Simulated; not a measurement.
# Spectral function of trilayer SnSeS

Three sheets of SnSeS, cut from the crystal (space group P3m1), with relaxed atoms (a = 3.760 Å in the plane). On the left, the states along lines of the zone; on the right, cuts at fixed wave vector, each scaled to its own maximum. Computed with PBEsol (a plane-wave cutoff of 420 eV and 12 × 12 × 1 k-points). Zero is the highest filled state on the path.

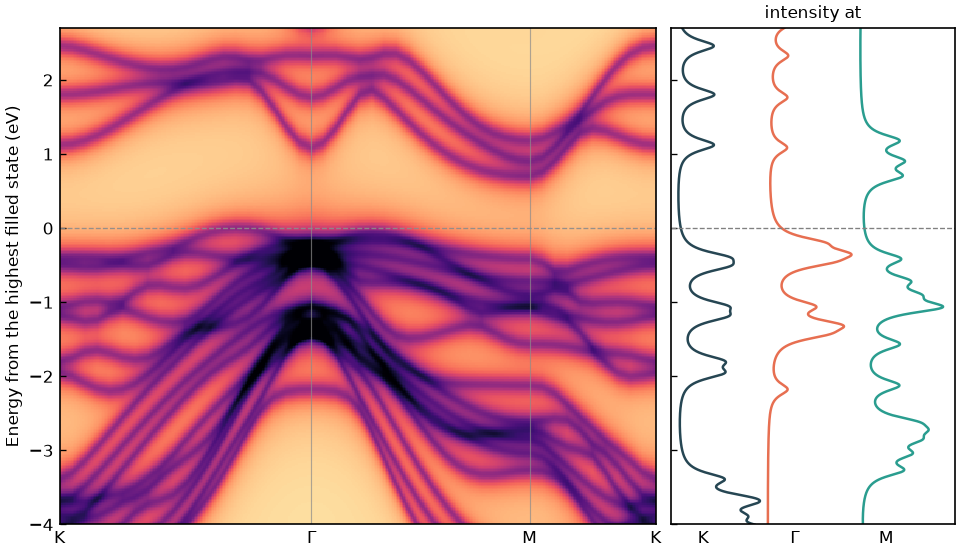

**At which energies does the curve at Γ peak, counting down from zero?** At −0.36 and −1.06 eV (and deeper ones).

**Is this a metal or does it have a gap?** The highest filled state on the path lies between Γ and K, about 30 % of the way from Γ, the lowest empty one at M: an indirect gap of 0.70 eV, with 1.11 eV for the smallest vertical step, between M and Γ, about 6 % of the way from M. The layer is polar: the vacuum levels on its two sides differ by 0.6 eV, and that field shifts the states of one face against those of the other.

For this picture levels are drawn 200 meV wide (full width at half height), and joined by number between the computed points, so a crossing can look like a narrow gap; dark means much weight. The map holds no matrix elements and no lifetime beyond the drawn width, so a measured spectrum would differ in brightness. Photoemission itself sees only the part below zero. Whether SnSeS takes this crystal structure at room conditions isn't tested here. Gaps from this functional are too small as a rule. Spin–orbit coupling is left out; with Se and Sn it would split and shift some states.

Cost of the run (SCF, states at listed k-points, fields at the nuclei and DOS, PBEsol, SnSeS, 9 atoms, k-mesh 12×12×1, cutoff 420 eV): 43 s of wall time on 4 threads of AMD EPYC 7B13 (Zen 3), shared host.
